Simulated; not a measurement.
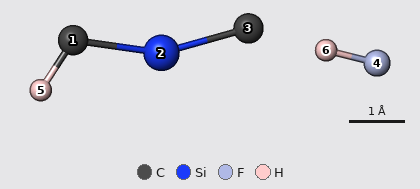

**Figure 1.** The structure (ball-and-stick view, seen at a tilt; atoms are numbered from 1 in the order of the input).

Single-point calculation, with input and output: C$_{2}$H$_{2}$FSi (charge −1)

- system: C$_{2}$H$_{2}$FSi, charge −1
- method: RKS PBE0-D4/def2-TZVPPD

The geometry comes from this level: PBE0-D4/def2-TZVPD.

### What the program printed
```
Functional definition: PBE0
  name "PBE0"
  cite "Adamo & Barone, J. Chem. Phys. 110, 6158 (1999) doi:10.1063/1.478522"
  cite "Perdew, Burke & Ernzerhof, Phys. Rev. Lett. 77, 3865 (1996) doi:10.1103/PhysRevLett.77.3865"
  parent pbe
  parameter a = 0.25
  parameter kappa = 0.804
  parameter beta = 0.06672455060314922
  exchange = (1 - a)*pbe_x(kappa = kappa, mu = beta*pi^2/3) + a*exact_x
  correlation = pbe_c(beta = beta)
985 factors; their error is unknown
mean field evaluation 1: about -12681.9902 eV, gradient 4.8e1 eV
mean field evaluation 2: about -12640.3669 eV, gradient 1.0e2 eV
mean field evaluation 4: about -12687.6550 eV, gradient 1.7e1 eV
mean field evaluation 8: about -12688.5114 eV, gradient 2.4e-1 eV
mean field evaluation 16: about -12688.5383 eV, gradient 9.4e-5 eV
mean field -12688.53826846 eV, -466.2951807657 hartree, gradient 4.4e-5 eV, S^2 0.000000; 2 other end points of the search recorded, 0 dependent functions left out
reference -12688.53830600 eV, -466.2951821453 hartree; 19, 19 occupied and 177, 177 virtual orbitals, 985 factors
Total energy: -12688.63893915 eV, -466.2988803453 hartree
```

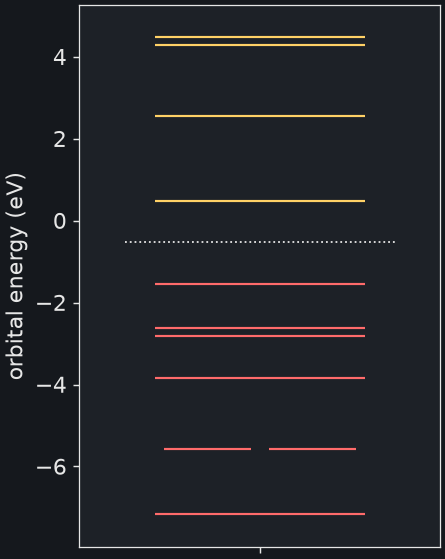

**Figure 2.** Orbital energies near the frontier; the dotted line parts filled from empty levels, and levels within 0.02 eV of each other stand side by side. Highest filled −1.54 eV, lowest empty 0.48 eV, 2.02 eV apart.

This output came from the following input.

### The input
```yaml
crystal:
  periodic: [false, false, false]
  atoms:
    - {symbol: C, position_ang: [-0.686260, 1.460468, -0.229697]}
    - {symbol: Si, position_ang: [0.062808, -0.018731, 0.279897]}
    - {symbol: C, position_ang: [1.335554, -1.164670, 0.481075]}
    - {symbol: F, position_ang: [2.188531, -3.453224, 1.358063]}
    - {symbol: H, position_ang: [-1.752564, 1.543824, 0.029402]}
    - {symbol: H, position_ang: [1.837628, -2.553976, 1.017984]}
basis:
  gaussian: {orbitals: "def2-TZVPPD.json"}
total_charge: -1
hamiltonian: {xc: pbe0, dispersion: d4}
output: {orbitals: {seedname: orbitals}}
```

Launch command:
```bash
dft run in.yaml --threads 2 --pin off --events-out ev --progress --plain --max-ram 4352MiB
```

### Key numbers

```csv
quantity,value
outcome,converged
total energy,−12688.6389 eV
mean-field energy,−12688.5383 eV
dispersion energy,−0.1006 eV
SCF solution under orbital rotations,stable
HOMO,−1.54 eV
LUMO,0.48 eV
hardware,"2 threads of Arm Neoverse V2, 23 GiB of memory available, shared host"
wall time,3.9 s (CPU time 7.5 s)
peak memory,0.4 GiB
```
